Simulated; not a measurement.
**C2H6Cl2Se2Sn: a spread of methods and bases**

How do the results and run time of C2H6Cl2Se2Sn respond when the settings are drawn wide?

Method: the settings change from run to run; program: unnamed code, Gaussian basis.

## Step 1: The geometry

The structure was relaxed beforehand with PBE0-D4 in a triple-zeta def2 set. Sn takes a core potential in def2 sets; no spin-orbit term is included.

SMILES `C[Se][Sn]([Cl])([Cl])[Se]C`, 13 atoms, charge 0, spin multiplicity 1.

Atoms are counted from 1 here; the program's logs count them from 0.

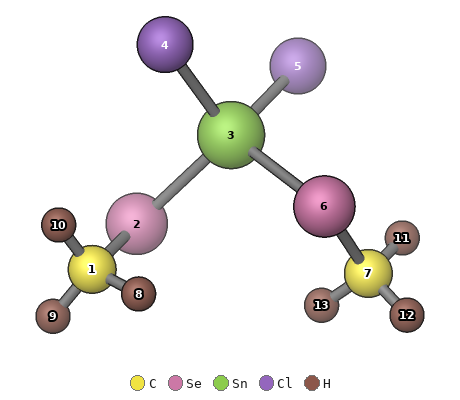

The geometry (carbon yellow, selenium pink, tin green, chlorine purple, hydrogen brown); atoms are numbered from 1 in the order of the file.

## Step 2: HF/def2-mTZVP

Options: multiplicity 3.

in.yaml

```yaml
crystal:
  periodic: [false, false, false]
  atoms:
    - {symbol: C, position_ang: [0.076703, -2.486343, 0.034840]}
    - {symbol: Se, position_ang: [-0.020970, -1.379561, -1.581762]}
    - {symbol: Sn, position_ang: [-1.356636, 0.443816, -0.513754]}
    - {symbol: Cl, position_ang: [-3.417548, -0.335434, 0.221674]}
    - {symbol: Cl, position_ang: [-1.730120, 2.025609, -2.173245]}
    - {symbol: Se, position_ang: [-0.246629, 1.462599, 1.481061]}
    - {symbol: C, position_ang: [1.372765, 2.005108, 0.516037]}
    - {symbol: H, position_ang: [0.489439, -1.914795, 0.863889]}
    - {symbol: H, position_ang: [0.746524, -3.308209, -0.212867]}
    - {symbol: H, position_ang: [-0.908126, -2.874904, 0.283134]}
    - {symbol: H, position_ang: [1.139038, 2.794933, -0.193955]}
    - {symbol: H, position_ang: [2.054711, 2.381846, 1.276628]}
    - {symbol: H, position_ang: [1.821249, 1.150533, 0.013118]}
basis:
  gaussian: {orbitals: def2-mTZVP}
magnetization: {spin_polarized: true, initial_magnetization: 2}
hamiltonian: {xc: {name: HF}}
output: {forces: true}
```

The run is started by

```bash
> dft run in.yaml --threads 4 --pin off --events-out ev --progress --plain --max-ram 66560MiB --backend cpu
```

Standard output, shortened:

```text
Functional definition: HF
  name "HF"
  cite "Fock, Z. Phys. 61, 126 (1930) doi:10.1007/BF01340294"
  parent pbe
[...]
2020 factors; integrals over basis functions are off by at most 1.1e-3 eV
[...]
mean field -163576.18786971 eV, -6011.3140282895 hartree, gradient 1.6e-5 eV, S^2 2.035061; 5 other end points of the search recorded, 0 dependent functions left out
[...]
reference -163576.18786971 eV, -6011.3140282895 hartree; 72, 70 occupied and 136, 138 virtual orbitals, 2020 factors
Total energy: -163576.18786971 eV, -6011.3140282895 hartree
Atom 0 at     0.076703    -2.486343     0.034840 Å, force     0.388630    -0.477403     0.104687 eV/Å
Atom 1 at    -0.020970    -1.379561    -1.581762 Å, force     2.799808    -3.973210    -2.519587 eV/Å
Atom 2 at    -1.356636     0.443816    -0.513754 Å, force    -1.748121     2.409945     1.834505 eV/Å
Atom 3 at    -3.417548    -0.335434     0.221674 Å, force    -1.532549    -0.445927     0.461967 eV/Å
Atom 4 at    -1.730120     2.025609    -2.173245 Å, force    -0.240359     0.921407    -1.036266 eV/Å
Atom 5 at    -0.246629     1.462599     1.481061 Å, force     0.454677     0.812007     1.481504 eV/Å
Atom 6 at     1.372765     2.005108     0.516037 Å, force     0.247497     0.191655     0.000850 eV/Å
Atom 7 at     0.489439    -1.914795     0.863889 Å, force    -0.294983    -0.010741    -0.303389 eV/Å
Atom 8 at     0.746524    -3.308209    -0.212867 Å, force    -0.324263     0.319902     0.148334 eV/Å
Atom 9 at    -0.908126    -2.874904     0.283134 Å, force     0.202140     0.298252    -0.107276 eV/Å
Atom 10 at     1.139038     2.794933    -0.193955 Å, force     0.178722    -0.289051     0.213866 eV/Å
Atom 11 at     2.054711     2.381846     1.276628 Å, force    -0.141243    -0.134241    -0.400065 eV/Å
Atom 12 at     1.821249     1.150533     0.013118 Å, force     0.010046     0.377405     0.120869 eV/Å
Dipole moment:     1.117278    -1.023643    -0.135298 e Å
```

Wall time 74 s (4 threads of AMD EPYC 7R13, shared host); peak memory 1.4 GiB.

Largest force 5.475 eV/Å, dipole 7.31 D, ⟨S²⟩ 2.035.

## Step 3: wPBEh/def2-SVPD

Options: relativity set to none.

Changes to in.yaml since step 2:

```diff
@@ -17,5 +17,4 @@
 basis:
-  gaussian: {orbitals: def2-mTZVP}
-magnetization: {spin_polarized: true, initial_magnetization: 2}
-hamiltonian: {xc: {name: HF}}
+  gaussian: {orbitals: def2-SVPD}
+hamiltonian: {xc: {name: wPBEh}, pseudopotentials: {relativity: none}}
 output: {forces: true}
```

Same command.

Standard output, shortened:

```text
Functional definition: wPBEh
  name "wPBEh"
  cite "Heyd, Scuseria & Ernzerhof, J. Chem. Phys. 118, 8207 (2003) doi:10.1063/1.1564060"
  cite "Krukau, Vydrov, Izmaylov & Scuseria, J. Chem. Phys. 125, 224106 (2006) doi:10.1063/1.2404663"
  cite "Heyd & Scuseria, J. Chem. Phys. 120, 7274 (2004) doi:10.1063/1.1668634"
  cite "Ernzerhof & Perdew, J. Chem. Phys. 109, 3313 (1998) doi:10.1063/1.476928"
  cite "Perdew, Burke & Ernzerhof, Phys. Rev. Lett. 77, 3865 (1996) doi:10.1103/PhysRevLett.77.3865"
  parent pbe
[...]
2576 factors; integrals over basis functions are off by at most 1.1e-3 eV
226 factors; integrals over basis functions are off by at most 1.3e-6 eV
[...]
mean field -163701.69212642 eV, -6015.9262246539 hartree, gradient 3.0e-5 eV, S^2 0.000000; 0 other end points of the search recorded, 0 dependent functions left out
[...]
Atom 3 at    -3.417548    -0.335434     0.221674 Å, force    -0.543513    -0.195901     0.198659 eV/Å
Atom 4 at    -1.730120     2.025609    -2.173245 Å, force    -0.101861     0.409098    -0.443896 eV/Å
Atom 5 at    -0.246629     1.462599     1.481061 Å, force     0.026799     0.084264     0.256293 eV/Å
Atom 6 at     1.372765     2.005108     0.516037 Å, force    -0.217967    -0.071565     0.110608 eV/Å
Atom 7 at     0.489439    -1.914795     0.863889 Å, force     0.116964     0.115080     0.233218 eV/Å
Atom 8 at     0.746524    -3.308209    -0.212867 Å, force     0.162635    -0.212884    -0.037453 eV/Å
Atom 9 at    -0.908126    -2.874904     0.283134 Å, force    -0.245147    -0.128403     0.086643 eV/Å
Atom 10 at     1.139038     2.794933    -0.193955 Å, force    -0.026472     0.217362    -0.189418 eV/Å
Atom 11 at     2.054711     2.381846     1.276628 Å, force     0.185731     0.097791     0.170517 eV/Å
Atom 12 at     1.821249     1.150533     0.013118 Å, force     0.150429    -0.202675    -0.131721 eV/Å
Dipole moment:     0.739811    -0.243748     0.280894 e Å
```

Run time: 12 s. Hardware: 4 threads of AMD EPYC 7R13, shared host; peak memory 1.4 GiB.

Largest force 0.612 eV/Å, dipole 3.98 D.

## Step 4: CCSD/def2-mTZVP

Changes to in.yaml since step 3:

```diff
@@ -17,4 +17,4 @@
 basis:
-  gaussian: {orbitals: def2-SVPD}
-hamiltonian: {xc: {name: wPBEh}, pseudopotentials: {relativity: none}}
-output: {forces: true}
+  gaussian: {orbitals: def2-mTZVP}
+hamiltonian: {xc: {name: HF}}
+correlation: {method: ccsd}
```

The run is started by

```bash
> dft run in.yaml --threads 4 --pin off --events-out ev --progress --plain --max-ram 66560MiB --backend cuda --devices 0, --max-vram 37GiB
```

Standard output, shortened:

```text
Functional definition: HF
  name "HF"
  cite "Fock, Z. Phys. 61, 126 (1930) doi:10.1007/BF01340294"
  parent pbe
[...]
2020 factors; integrals over basis functions are off by at most 1.1e-3 eV
[...]
mean field -163579.81905050 eV, -6011.4474717220 hartree, gradient 2.4e-6 eV, S^2 0.000000; 0 other end points of the search recorded, 0 dependent functions left out
34 core orbitals not correlated: weight in the atoms' cores, before any rotation towards them, 1.000 or more for the frozen orbitals, at most 0.000 for the correlated occupied ones
reference -163579.81905050 eV, -6011.4474717220 hartree; 37, 37 occupied and 137, 137 virtual orbitals, 2020 factors
second order -30.92315067 eV of doubles, -0.00000000 eV of singles
cycle   1  -31.43833948 eV  change   -5.2e-1 eV  update   1.3e-1
[...]
cycle   8  -32.37875456 eV  change   -7.1e-5 eV  update   6.9e-5
Total energy: -163612.19780505 eV, -6012.6373690049 hartree
```

Run time: 8.5 s. Hardware: 1 × H100 (card shared with other runs) with 4 threads of AMD EPYC 7R13, shared host; peak host memory 0.82 GiB.

T1 0.010.

## Step 5: wPBEh/def2-mTZVPP

This run has charge -1, multiplicity 2, restricted open-shell orbitals.

Changes to in.yaml since step 4:

```diff
@@ -17,4 +17,6 @@
 basis:
-  gaussian: {orbitals: def2-mTZVP}
-hamiltonian: {xc: {name: HF}}
-correlation: {method: ccsd}
+  gaussian: {orbitals: def2-mTZVPP}
+total_charge: -1
+magnetization: {spin_polarized: false, initial_magnetization: 1}
+hamiltonian: {xc: {name: wPBEh}}
+output: {forces: true}
```

The run is started by

```bash
> dft run in.yaml --threads 4 --pin off --events-out ev --progress --plain --max-ram 66560MiB --backend cpu
```

Standard output, shortened:

```text
Functional definition: wPBEh
  name "wPBEh"
  cite "Heyd, Scuseria & Ernzerhof, J. Chem. Phys. 118, 8207 (2003) doi:10.1063/1.1564060"
  cite "Krukau, Vydrov, Izmaylov & Scuseria, J. Chem. Phys. 125, 224106 (2006) doi:10.1063/1.2404663"
  cite "Heyd & Scuseria, J. Chem. Phys. 120, 7274 (2004) doi:10.1063/1.1668634"
  cite "Ernzerhof & Perdew, J. Chem. Phys. 109, 3313 (1998) doi:10.1063/1.476928"
  cite "Perdew, Burke & Ernzerhof, Phys. Rev. Lett. 77, 3865 (1996) doi:10.1103/PhysRevLett.77.3865"
  parent pbe
[...]
2210 factors; integrals over basis functions are off by at most 1.3e-3 eV
132 factors; integrals over basis functions are off by at most 2.4e-7 eV
[...]
mean field -163728.67271787 eV, -6016.9177431015 hartree, gradient 2.6e-5 eV, S^2 0.750000; 0 other end points of the search recorded, 0 dependent functions left out
[...]
Atom 3 at    -3.417548    -0.335434     0.221674 Å, force    -2.227106    -0.823420     0.856334 eV/Å
Atom 4 at    -1.730120     2.025609    -2.173245 Å, force    -0.375019     1.679413    -1.841556 eV/Å
Atom 5 at    -0.246629     1.462599     1.481061 Å, force     0.799920     0.917048     2.169299 eV/Å
Atom 6 at     1.372765     2.005108     0.516037 Å, force     0.048152     0.019741     0.097192 eV/Å
Atom 7 at     0.489439    -1.914795     0.863889 Å, force    -0.044231     0.029064     0.096223 eV/Å
Atom 8 at     0.746524    -3.308209    -0.212867 Å, force    -0.007116    -0.056283     0.083959 eV/Å
Atom 9 at    -0.908126    -2.874904     0.283134 Å, force    -0.042254    -0.003840     0.082849 eV/Å
Atom 10 at     1.139038     2.794933    -0.193955 Å, force     0.027063     0.008487    -0.088311 eV/Å
Atom 11 at     2.054711     2.381846     1.276628 Å, force     0.076071     0.033532    -0.057685 eV/Å
Atom 12 at     1.821249     1.150533     0.013118 Å, force     0.016335    -0.019626    -0.106522 eV/Å
Dipole moment:     0.693119    -0.227827     0.262969 e Å
```

Run time: 14 s. Hardware: 4 threads of AMD EPYC 7R13, shared host; peak memory 1.5 GiB.

Largest force 2.524 eV/Å.

## Step 6: PBEsol/def2-SVP

This run has charge +1, multiplicity 2, restricted open-shell orbitals.

Changes to in.yaml since step 5:

```diff
@@ -17,6 +17,6 @@
 basis:
-  gaussian: {orbitals: def2-mTZVPP}
-total_charge: -1
+  gaussian: {orbitals: def2-SVP}
+total_charge: 1
 magnetization: {spin_polarized: false, initial_magnetization: 1}
-hamiltonian: {xc: {name: wPBEh}}
+hamiltonian: {xc: {name: PBEsol}}
 output: {forces: true}
```

Launched as before.

Standard output, shortened:

```text
Functional definition: PBEsol
  name "PBEsol"
  cite "Perdew et al., Phys. Rev. Lett. 100, 136406 (2008) doi:10.1103/PhysRevLett.100.136406"
  cite "Perdew, Burke & Ernzerhof, Phys. Rev. Lett. 77, 3865 (1996) doi:10.1103/PhysRevLett.77.3865"
  parent pbesol
[...]
2037 factors; their error is unknown
[...]
mean field -163544.58855187 eV, -6010.1527747778 hartree, gradient 1.9e-5 eV, S^2 0.750000; 10 other end points of the search recorded, 0 dependent functions left out
[...]
reference -163544.58859615 eV, -6010.1527764050 hartree; 71, 70 occupied and 113, 114 virtual orbitals, 2037 factors
Total energy: -163544.58859615 eV, -6010.1527764050 hartree
Atom 0 at     0.076703    -2.486343     0.034840 Å, force     0.098778     0.290576    -0.621284 eV/Å
Atom 1 at    -0.020970    -1.379561    -1.581762 Å, force     0.384991    -0.567874     0.009974 eV/Å
[...]
Atom 3 at    -3.417548    -0.335434     0.221674 Å, force     0.039455    -0.113568     0.066890 eV/Å
Atom 4 at    -1.730120     2.025609    -2.173245 Å, force     0.122957     0.060514    -0.005467 eV/Å
Atom 5 at    -0.246629     1.462599     1.481061 Å, force     0.535296     0.265712     0.340855 eV/Å
Atom 6 at     1.372765     2.005108     0.516037 Å, force    -0.471686    -0.169709     0.478566 eV/Å
Atom 7 at     0.489439    -1.914795     0.863889 Å, force     0.259430     0.325296     0.476969 eV/Å
Atom 8 at     0.746524    -3.308209    -0.212867 Å, force     0.417715    -0.527690    -0.159410 eV/Å
Atom 9 at    -0.908126    -2.874904     0.283134 Å, force    -0.744433    -0.246899     0.138837 eV/Å
Atom 10 at     1.139038     2.794933    -0.193955 Å, force    -0.230831     0.567491    -0.508284 eV/Å
Atom 11 at     2.054711     2.381846     1.276628 Å, force     0.429662     0.248353     0.481874 eV/Å
Atom 12 at     1.821249     1.150533     0.013118 Å, force     0.272712    -0.500114    -0.275453 eV/Å
Dipole moment:     1.073519    -0.353527     0.407332 e Å
```

Run time: 19 s. Hardware: 4 threads of AMD EPYC 7R13, shared host; peak memory 0.71 GiB.

Largest force 1.248 eV/Å.

[end of part 1 of 2]
